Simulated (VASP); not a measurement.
**Lattice of HfRu across functionals and dispersion corrections**

Aim: relax HfRu at several levels and hold each cell against experiment. The levels: PBEsol, LDA, PBE, r2SCAN and PBEsol + D3(BJ). LASPH is on for some levels and off for others; the table marks which. The start is a cell from a database of measured crystal structures.

Method: PBEsol; plane waves and PAW (Hf_pv, Ru_pv), in the first sound run; inputs show where later runs differ, in VASP 6.6.1.

## (1) Starting point

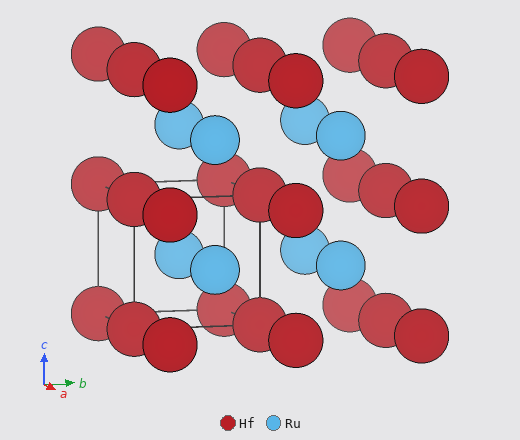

Start, viewed slightly off an axis; hafnium red, ruthenium blue. 2×2×2 cells are drawn. Some periodic images of atoms are drawn too.

Coordinates:

```xyz
2
Lattice="3.2330 0.0000 0.0000 0.0000 3.2330 0.0000 0.0000 0.0000 3.2330" Properties=species:S:1:pos:R:3 pbc="T T T"
Hf    0.0000    0.0000    0.0000
Ru    1.6165    1.6165    1.6165
```

## (2) Relaxation with PBEsol

Properties are meant for the cell that this level of theory prefers, so cell and atoms are relaxed first (ISIF = 3) until forces and stress are small; EDIFFG sets the threshold. PBEsol restores the gradient expansion of exchange and is tuned for the cells of solids.

File INCAR:

```
SYSTEM = HfRu
PREC = Accurate
ENCUT = 520
EDIFF = 1E-06
NELM = 100
ISMEAR = -1
SIGMA = 0.05
LREAL = .FALSE.
ALGO = Normal
GGA = PS
NBANDS = 18
LORBIT = 11
LWAVE = .FALSE.
LCHARG = .FALSE.
KPAR = 2
IBRION = 2
NSW = 60
ISIF = 3
EDIFFG = -0.01
```

File POSCAR:

```
HfRu
1.0
    3.2330000000      0.0000000000      0.0000000000
    0.0000000000      3.2330000000      0.0000000000
    0.0000000000      0.0000000000      3.2330000000
Hf Ru
1 1
Direct
    0.0000000000      0.0000000000      0.0000000000
    0.5000000000      0.5000000000      0.5000000000
```

File KPOINTS:

```
Automatic mesh
0
Gamma
7 7 7
0 0 0
```

PAW data sets: Hf_pv and Ru_pv (PBE family, release 64).

Run with:

```sh
$ mpirun -np 2 vasp_std
```

The log of the run:

```text
[banner, memory and clock lines left out]
running    2 mpi-ranks, on    1 nodes
 distrk:  each k-point on    1 cores,    2 groups
 distr:  one band on    1 cores,    1 groups

 POSCAR found type information on POSCAR HfRu
 POSCAR found :  2 types and       2 ions
|                                                                             |
|               ----> ADVICE to this user running VASP <----                  |
|                                                                             |
|     You enforced a specific xc type in the INCAR file but a different       |
|     [... a line on the potential file left out ...]
|     I HOPE YOU KNOW WHAT YOU ARE DOING!                                     |
|                                                                             |

 LDA part: xc-table for (Slater+PW92), standard interpolation
 POSCAR, INCAR and KPOINTS ok, starting setup
 FFT: planning ... GRIDC
 FFT: planning ... GRID_SOFT
 FFT: planning ... GRID
 WAVECAR not read
 entering main loop
       N       E                     dE             d eps       ncg     rms          rms(c)
DAV:   1     0.166094496190E+03    0.16609E+03   -0.14073E+04   720   0.135E+03
DAV:   2    -0.192108104458E+02   -0.18531E+03   -0.18238E+03   830   0.379E+02
DAV:   3    -0.232357627600E+02   -0.40250E+01   -0.39915E+01   816   0.514E+01
DAV:   4    -0.232706768251E+02   -0.34914E-01   -0.34897E-01   870   0.479E+00
DAV:   5    -0.232712344352E+02   -0.55761E-03   -0.55759E-03   812   0.531E-01    0.643E+01
DAV:   6    -0.225451513208E+02    0.72608E+00   -0.28543E+00   752   0.122E+01    0.322E+01
DAV:   7    -0.229003818833E+02   -0.35523E+00   -0.71461E+00   764   0.124E+01    0.234E+01
DAV:   8    -0.222508441799E+02    0.64954E+00   -0.42515E+00   750   0.112E+01    0.332E+00
DAV:   9    -0.222468250698E+02    0.40191E-02   -0.84437E-02   764   0.235E+00    0.225E+00
DAV:  10    -0.222459865654E+02    0.83850E-03   -0.42590E-03   800   0.334E-01    0.303E-01
DAV:  11    -0.222459888923E+02   -0.23269E-05   -0.15046E-04   810   0.803E-02    0.471E-02
DAV:  12    -0.222459842492E+02    0.46431E-05   -0.23257E-05   842   0.238E-02    0.105E-02
DAV:  13    -0.222459842320E+02    0.17186E-07   -0.33003E-06   754   0.118E-02
   1 F= -.22245984E+02 E0= -.22243806E+02  d E =-.222460E+02
 curvature:   0.00 expect dE= 0.000E+00 dE for cont linesearch  0.000E+00
 trial: gam= 0.00000 g(F)=  0.000E+00 g(S)=  0.899E-01 ort = 0.000E+00 (trialstep = 0.100E+01)
 search vector abs. value=  0.899E-01
 bond charge predicted
       N       E                     dE             d eps       ncg     rms          rms(c)
DAV:   1    -0.249452003627E+02   -0.26992E+01   -0.46845E+01   726   0.654E+01    0.293E+01
DAV:   2    -0.241544939045E+02    0.79071E+00   -0.44062E+01   748   0.403E+01    0.220E+01
DAV:   3    -0.222812463519E+02    0.18732E+01   -0.10156E+01   754   0.192E+01    0.337E+00
DAV:   4    -0.221961149056E+02    0.85131E-01   -0.35397E-01   764   0.450E+00    0.208E+00
DAV:   5    -0.221883691215E+02    0.77458E-02   -0.26124E-02   814   0.106E+00    0.191E+00
DAV:   6    -0.221889689941E+02   -0.59987E-03   -0.86918E-03   794   0.685E-01    0.217E-01
DAV:   7    -0.221890071858E+02   -0.38192E-04   -0.45128E-04   980   0.120E-01    0.123E-01
DAV:   8    -0.221890065192E+02    0.66663E-06   -0.11316E-05   828   0.280E-02    0.651E-03
DAV:   9    -0.221890068152E+02   -0.29607E-06   -0.35797E-06   696   0.105E-02
   2 F= -.22189007E+02 E0= -.22186484E+02  d E =0.569774E-01
[...]
3 F= -.22260617E+02 E0= -.22258195E+02  d E =-.146328E-01
 curvature:  -0.15 expect dE=-0.449E-05 dE for cont linesearch -0.449E-05
 ZBRENT: interpolating
 opt :   0.3219  next Energy=   -22.260621 (dE=-0.146E-01)
 bond charge predicted
       N       E                     dE             d eps       ncg     rms          rms(c)
DAV:   1    -0.222607410381E+02   -0.12407E-03   -0.19274E-03   728   0.421E-01    0.181E-01
DAV:   2    -0.222607539725E+02   -0.12934E-04   -0.25166E-03   752   0.283E-01    0.161E-01
DAV:   3    -0.222606243009E+02    0.12967E-03   -0.78870E-04   760   0.148E-01    0.173E-02
DAV:   4    -0.222606218296E+02    0.24713E-05   -0.19663E-05   754   0.332E-02    0.712E-03
DAV:   5    -0.222606220317E+02   -0.20211E-06   -0.60715E-07   394   0.508E-03
   4 F= -.22260622E+02 E0= -.22258199E+02  d E =-.146378E-01
 curvature:  -0.14 expect dE=-0.102E-07 dE for cont linesearch -0.102E-07
 trial: gam= 0.00000 g(F)=  0.270E-66 g(S)=  0.707E-07 ort =-0.797E-04 (trialstep = 0.864E+00)
 search vector abs. value=  0.708E-07
 reached required accuracy - stopping structural energy minimisation
```

Wall time 39 s (2 MPI ranks of AMD EPYC 7R43, shared host); peak memory 0.22 GiB.

The logs omit lines about the potential files and the build; timing stands in the text.

From OUTCAR (step 2):

```text
ion  position               nearest neighbor table
   1  0.000  0.000  0.000-   2 2.80   2 2.80   2 2.80   2 2.80   2 2.80   2 2.80   2 2.80   2 2.80

  LATTYP: Found a simple cubic cell.
 ALAT       =     3.2330000000

 Subroutine GETGRP returns: Found 48 space group operations
 (whereof 48 operations were pure point group operations)

The static configuration has the point symmetry O_h .

 Found     20 irreducible k-points:

   k-points           NKPTS =     20   k-points in BZ     NKDIM =     20   number of bands    NBANDS=     18

   dimension x,y,z NGX =    24 NGY =   24 NGZ =   24
   dimension x,y,z NGXF=    48 NGYF=   48 NGZF=   48

   ENCUT  =  520.0 eV  38.22 Ry    6.18 a.u.   6.01  6.01  6.01*2*pi/ulx,y,z

   NELECT =      24.0000    total number of electrons

 k-points in reciprocal lattice and weights: Automatic mesh
   0.00000000  0.00000000  0.00000000       0.003
   0.14285714  0.00000000  0.00000000       0.017
   0.28571429  0.00000000  0.00000000       0.017
   0.42857143  0.00000000  0.00000000       0.017
   0.14285714  0.14285714  0.00000000       0.035
   0.28571429  0.14285714  0.00000000       0.070
   0.42857143  0.14285714  0.00000000       0.070
   0.28571429  0.28571429  0.00000000       0.035
   0.42857143  0.28571429  0.00000000       0.070
[...]
0.42857143  0.42857143  0.28571429       0.070
   0.42857143  0.42857143  0.42857143       0.023

 average (electrostatic) potential at core
       1 -33.1965       2 -70.7668

 E-fermi :   8.7274

 k-point     1 :       0.0000    0.0000    0.0000
  band No.  band energies     occupation
    ...
      8       3.5899      2.00000
      9       3.5899      2.00000
     10       7.0419      2.00000
     11       7.0419      2.00000
     12       7.0419      2.00000
     13      10.8402      0.00000
     14      10.8402      0.00000
     15      14.5428      0.00000
     16      14.5428      0.00000
     17      14.5428      0.00000
    ...

 k-point     2 :       0.1429    0.0000    0.0000
  band No.  band energies     occupation
    ...
      8       3.8026      2.00000
      9       3.9214      2.00000
     10       6.9926      2.00000
     11       6.9926      2.00000
     12       7.1622      2.00000
     13      10.3258      0.00000
     14      10.9964      0.00000
     15      13.0718      0.00000
     16      13.0718      0.00000
     17      14.2494      0.00000
    ...

 k-point     3 :       0.2857    0.0000    0.0000
  band No.  band energies     occupation
    ...
      8       4.4014      2.00000
      9       4.6503      2.00000
     10       6.9177      2.00000
     11       6.9177      2.00000
     12       7.4632      2.00000
     13       9.1138      0.00088
     14      10.9756      0.00000
     15      11.3278      0.00000
     16      11.3278      0.00000
     17      13.5811      0.00000
    ...

  Total        0.0009884      0.0009884      0.0009884     -0.0000000     -0.0000000     -0.0000000
  in kB        0.0481022      0.0481022      0.0481022     -0.0000000     -0.0000000     -0.0000000
  external PRESSURE =       0.0481022 kB  Pullay stress =       0.0000000 kB

  energy-cutoff  :      520.00
  volume of cell :       32.92
      direct lattice vectors                 reciprocal lattice vectors
     3.205025116  0.000000000 -0.000000000     0.312010035  0.000000000  0.000000000
     0.000000000  3.205025116  0.000000000     0.000000000  0.312010035  0.000000000
    -0.000000000  0.000000000  3.205025116     0.000000000  0.000000000  0.312010035

 POSITION                                       TOTAL-FORCE (eV/Angst)
 -----------------------------------------------------------------------------------
      0.00000      0.00000      0.00000         0.000000      0.000000      0.000000
      1.60251      1.60251      1.60251        -0.000000      0.000000      0.000000
 -----------------------------------------------------------------------------------
    total drift:                                0.000000     -0.000000     -0.000000

  FREE ENERGIE OF THE ION-ELECTRON SYSTEM (eV)
  ---------------------------------------------------
  free  energy   TOTEN  =       -22.2606220317 eV

  energy  without entropy=      -22.2557753139  energy(sigma->0) =      -22.25819867

 reached required accuracy - stopping structural energy minimisation

 total charge
# of ion       s       p       d       tot
------------------------------------------
    1        0.413   6.592   1.591   8.595
    2        0.387   6.235   6.127  12.749
--------------------------------------------------
tot          0.799  12.827   7.718  21.344

[... 3 further parts left out ...]
```

CONTCAR:

```
HfRu
   1.00000000000000
     3.2050251158751073    0.0000000000000000   -0.0000000000000000
     0.0000000000000000    3.2050251158751073    0.0000000000000000
    -0.0000000000000000    0.0000000000000000    3.2050251158751073
  Hf              Ru
     1     1
Direct
     0.0000000000000000    0.0000000000000000    0.0000000000000000
     0.5000000000000000    0.5000000000000000    0.5000000000000000
```

The k-mesh is coarse for a metal. Harder data sets than Hf_pv exist (the GW ones), and pressures, volumes and forces can shift noticeably with them. The PAW data sets were made with PBE, which is usual practice but a small mismatch for other functionals. The run keeps the 48 symmetry operations of its start, so it cannot find a distortion of lower symmetry.

Step by step:

| step | energy less that of the first step (eV) | largest force (eV/Å) | pressure (GPa) | volume (Å³) |
| --- | --- | --- | --- | --- |
| 1 | 0.0000 | 0.0000 | -5.28 | 33.79 |
| 2 | 0.0570 | 0.0000 | 13.54 | 31.14 |
| 3 | -0.0146 | 0.0000 | -0.10 | 32.94 |
| 4 | -0.0146 | 0.0000 | 0.00 | 32.92 |

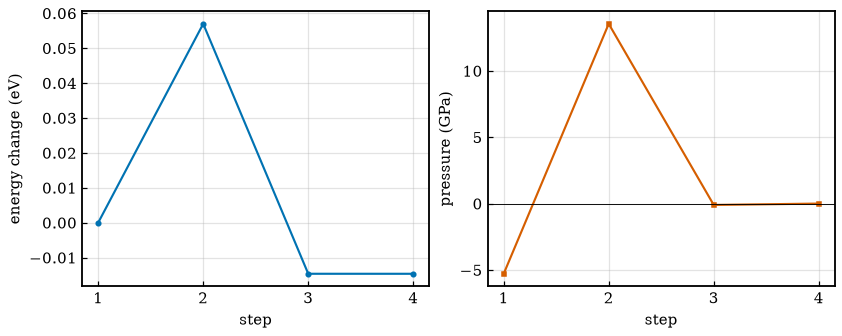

Energy and pressure along the relaxation.

| conventional cell, symmetrised | before | after | change |
| --- | --- | --- | --- |
| a (Å) | 3.233 | 3.205 | -0.9 % |
| b (Å) | 3.233 | 3.205 | -0.9 % |
| c (Å) | 3.233 | 3.205 | -0.9 % |
| volume (Å³/atom) | 16.90 | 16.46 | -2.6 % |

The relaxed structure:

```xyz
2
Lattice="3.2050 0.0000 0.0000 0.0000 3.2050 0.0000 0.0000 0.0000 3.2050" Properties=species:S:1:pos:R:3 pbc="T T T"
Hf    0.0000    0.0000    0.0000
Ru    1.6025    1.6025    1.6025
```

Numbers from this step:

```yaml
electrons: 24
bands: 18
irreducible_k_points: 20
symmetry_operations: 48
free_energy_toten: -22.26 eV
energy_at_zero_smearing: -22.26 eV
fermi_energy: 8.727 eV
pressure: 0.004810 GPa
metallic: yes
scf_cycles_over_all_ionic_steps: 36
```

It ends with forces that vanish by symmetry and a pressure of 0.00 GPa. The volume lies -2.6 % from that of the database's start, which holds the thermal and zero-point expansion of its experiment. The conventional cell has a = 3.205 Å.

(Part 1 of 3 ends here.)

[Lines on the potential files, build, host, timing and source positions are cut from VASP's logs without a mark.]

[Logs are printed without paths, hosts, clocks, repeated set-up lines and the standing remarks that a program may print on its own settings, such as how far it seeks lower states.]

[Hosts, paths, dates, database ids (printed as entryN), source tags and the programs' standing remarks are cut or masked in the printed files.]

[A measured line is paired with the nearest computed mode of its activity, which favours agreement.]

[In band tables of VASP the shares of atoms and orbitals are scaled to a sum of 1 inside the atoms' spheres.]
